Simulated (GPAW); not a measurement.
GaAs

Input

```
from ase.dft.bandgap import bandgap
from ase.io import write
from ase.spacegroup import crystal
from ase.units import Bohr, GPa
from gpaw import GPAW, PW
from gpaw.elf import elf_from_dft_calculation

# As 4c
# Ga 4a
atoms = crystal(['As', 'Ga'],
                basis=[[0.25, 0.25, 0.25],
                       [0.0, 0.0, 0.0]],
                spacegroup=216, setting=1,  # F-43m
                cellpar=[5.6537, 5.6537, 5.6537, 90.0, 90.0, 90.0],
                primitive_cell=True)

calc = GPAW(mode=PW(510),
            xc='MGGA_X_R2SCAN+MGGA_C_R2SCAN',
            kpts={'size': (5, 5, 5), 'gamma': True},
            occupations={'name': 'fermi-dirac', 'width': 0.01},
            nbands=15,
            convergence={'density': 1e-05, 'energy': 1e-05},
            maxiter=150,
            txt='gpaw.txt')
atoms.calc = calc
energy = atoms.get_potential_energy()
forces = atoms.get_forces()
stress = atoms.get_stress()
calc.write('gs.gpw')
write('result.traj', atoms)
print(f'Energy: {energy:.6f} eV')
print('Forces (eV/A):')
print(forces.round(4))
print('Stress (GPa):', (stress / GPa).round(3))
print('Fermi level:', round(calc.get_fermi_level(), 4), 'eV')
print(f'Gap: {bandgap(calc)[0]:.4f} eV, direct: {bandgap(calc, direct=True)[0]:.4f} eV')

# fields on the real-space grid
write('density.cube', atoms, data=calc.get_pseudo_density() * Bohr**3)
write('potential.cube', atoms, data=calc.get_electrostatic_potential())
write('elf.cube', atoms, data=elf_from_dft_calculation(calc).data)
```

Launched as:

```sh
OMP_NUM_THREADS=1 python run.py
```

Below, planes, directions and counts refer to the conventional cell (a = 5.65 Å, b = 5.65 Å, c = 5.65 Å, α = 90.00°, β = 90.00°, γ = 90.00°).

Space group F-43m.

Theory: GPAW 26.7.0, Kohn-Sham DFT of a periodic cell, r2SCAN, GPAW PAW data sets (gpaw-data 1.2.1).

Core electrons are frozen (PAW), and the valence fields are smoothed inside the atomic spheres.

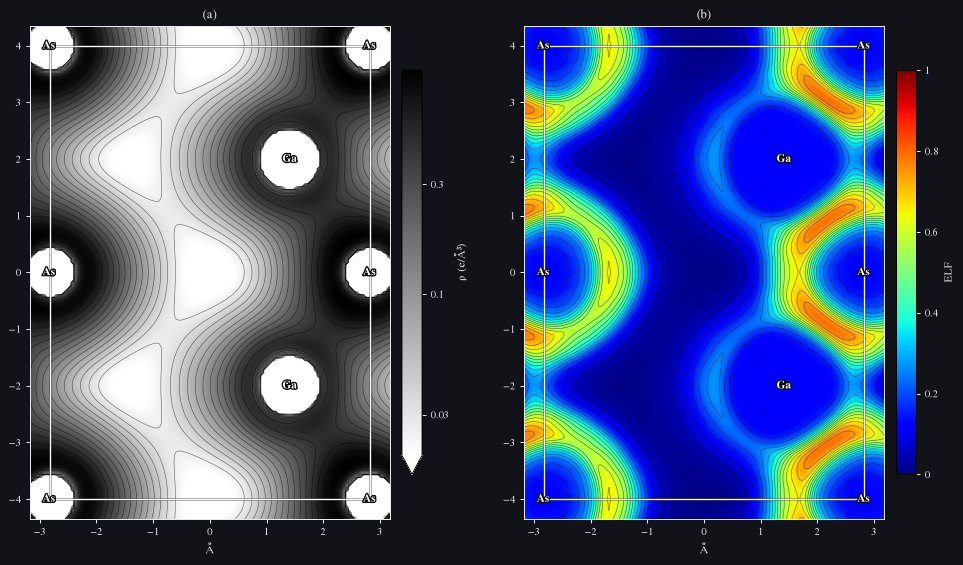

Figure 1. (a) valence pseudo-density; (b) ELF on the (101) plane of the conventional cell.

> Interpret the plot.

- Atoms in the plane: As and Ga.
- Ga–As (2.45 Å): ρ is about 0.5 e/Å³ halfway; the ELF peaks at about 0.80 between the atoms; a covalent bond.
- Between the atoms the lowest density in this plane is 0.01 e/Å³.

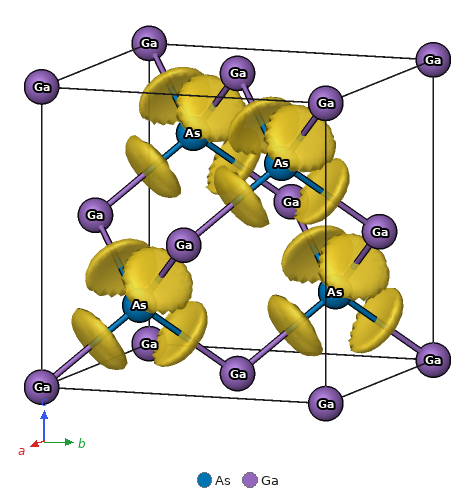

Figure 2. Isosurface of the ELF at 0.7 (yellow), seen slightly off an axis. Core shells and regions of very low density are left out. Sticks mark near contacts.

> Describe the localisation domains.

The ELF exceeds this value in 16 regions between bonded As–Ga atoms (shared pairs), counted in one cell of 8 atoms. Any copies at cell faces, edges or corners count once.

> Metal or insulator at this level of theory?

It is gapped, with a Kohn–Sham gap of 1.1 eV on the k-point mesh (the band edges may lie off the mesh, which would make the gap smaller).

Run time: the GPAW run behind this (2 atoms in its input) needed 12 s of wall time on one thread of Arm Neoverse V2. The host was shared with other jobs.
